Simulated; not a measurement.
# Mo2C (Pbcn): the volume at zero pressure, part 4 of 4

Where does the pressure of Mo2C (Pbcn) vanish?

DFT r²SCAN, scalar-relativistic, plane waves, PAW. Earlier steps stand in the parts before.

## Step 5: A new volume, run 4

input.yaml

```yaml
crystal:
  lattice:
    - [4.7261495586, 0.0, 0.0]
    - [0.0, 6.047970624, 0.0]
    - [0.0, 0.0, 5.2098233818]
  atoms:
    - { symbol: Mo, position: [0.2449432879, 0.1221056875, 0.0791471239] }
    - { symbol: Mo, position: [0.2550567121, 0.3778943125, 0.5791471239] }
    - { symbol: Mo, position: [0.7449432879, 0.3778943125, 0.9208528761] }
    - { symbol: Mo, position: [0.7550567121, 0.1221056875, 0.4208528761] }
    - { symbol: Mo, position: [0.7550567121, 0.8778943125, 0.9208528761] }
    - { symbol: Mo, position: [0.7449432879, 0.6221056875, 0.4208528761] }
    - { symbol: Mo, position: [0.2550567121, 0.6221056875, 0.0791471239] }
    - { symbol: Mo, position: [0.2449432879, 0.8778943125, 0.5791471239] }
    - { symbol: C, position: [0.0, 0.3779071414, 0.25] }
    - { symbol: C, position: [0.5, 0.1220928586, 0.75] }
    - { symbol: C, position: [0.0, 0.6220928586, 0.75] }
    - { symbol: C, position: [0.5, 0.8779071414, 0.25] }
basis:
  ecutwfc: 500
  ecutrho_ratio: 4
kpoints:
  mp_grid: { grid: [8, 6, 8] }
hamiltonian:
  xc: r2scan
scf:
  occupations: { method: gaussian, width: 0.05 }
output:
  forces: true
  stress: true
  eigenvalues: true
relax:
  f_tol: 0.01
  max_steps: 40
  cell: { stress_tol: 0.1, fix: [volume] }
```

Command:

```
$ dft run input.yaml --threads 2 --pin off --max-ram 5120MiB --backend cpu --events-out ev --progress --plain --runs-dir out
```

Standard output, shortened:

```text
Warning: RAYON_NUM_THREADS=2 ignored (pool sized by the plan → 2); use --threads N
[...]
Pseudopotentials: kind: paw
Pseudopotential: Mo, paw, valence charge 14, recommended cutoff 500 eV (meta_gga), Mo.paw
Pseudopotential: C, paw, valence charge 4, recommended cutoff 500 eV (meta_gga), C.paw
Functional definition: r2SCAN
[...]
Crystal: 12 atoms, lattice volume = 148.916 Å³
[...]
    - { symbol: Mo, position: [0.7453185042712668, 0.6220732723423332, 0.42068344350235853] }
    - { symbol: Mo, position: [0.25468149572873333, 0.6220732723423332, 0.0793165564976414] }
    - { symbol: Mo, position: [0.24531850427126678, 0.8779267276576667, 0.5793165564976415] }
    - { symbol: C, position: [9.558540194316512e-21, 0.3777406285578463, 0.25] }
    - { symbol: C, position: [0.5, 0.12225937144215368, 0.75] }
    - { symbol: C, position: [9.558540194316512e-21, 0.6222593714421537, 0.75] }
    - { symbol: C, position: [0.5, 0.8777406285578464, 0.25] }
```

It took 72 s on 2 threads of AMD EPYC 9R45 (Zen 5), shared host; peak memory 1.4 GiB.

How the relaxation went:

```csv
step,energy from step 1 (meV/atom),largest force component (eV/Å),pressure (GPa),volume (Å³/atom)
1,0.0,0.031,-0.08,12.410
2,0.0,0.015,0.01,12.410
3,0.0,0.003,-0.02,12.410
4,0.0,0.003,-0.02,12.410
```

Step 1 is the start. Step 4 repeats the geometry before it on a plane-wave basis chosen anew for the final cell, which leaves the energy as it was.

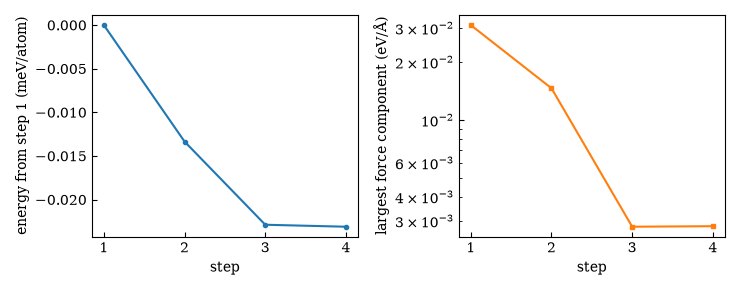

Energy (left) and largest force (right) by step.

Read off: volume 12.410 Å³/atom, pressure -0.02 GPa, no gap.

## Step 6: The runs together

```csv
run,functional,volume (Å³/atom),pressure (GPa),energy from the first of its functional (meV/atom),k mesh
1,PBE,12.518,0.03,0.0,4×4×4
2,r2SCAN,12.518,-2.62,0.0,8×6×8
3,r2SCAN,12.300,2.79,0.0,8×6×8
4,r2SCAN,12.410,-0.02,-0.9,8×6×8
```

The functional changes along the chain: a cheaper one finds the volume first.

## Step 7: Summary of results

This closing draws on all 4 parts. Changes of volume or cell count from the first structure of part 1.

```
         quantity                                                                      value
           volume                                                             12.410 Å³/atom
         pressure                                                                  -0.02 GPa
conventional cell  a = 4.724 Å, b = 6.049 Å, c = 5.211 Å, α = 90.00°, β = 90.00°, γ = 90.00°
  gap on the mesh                                                               none (metal)
```

In words: The volume went from 12.39 to 12.41 Å³/atom (+0.2 %), where 0.02 GPa is left.
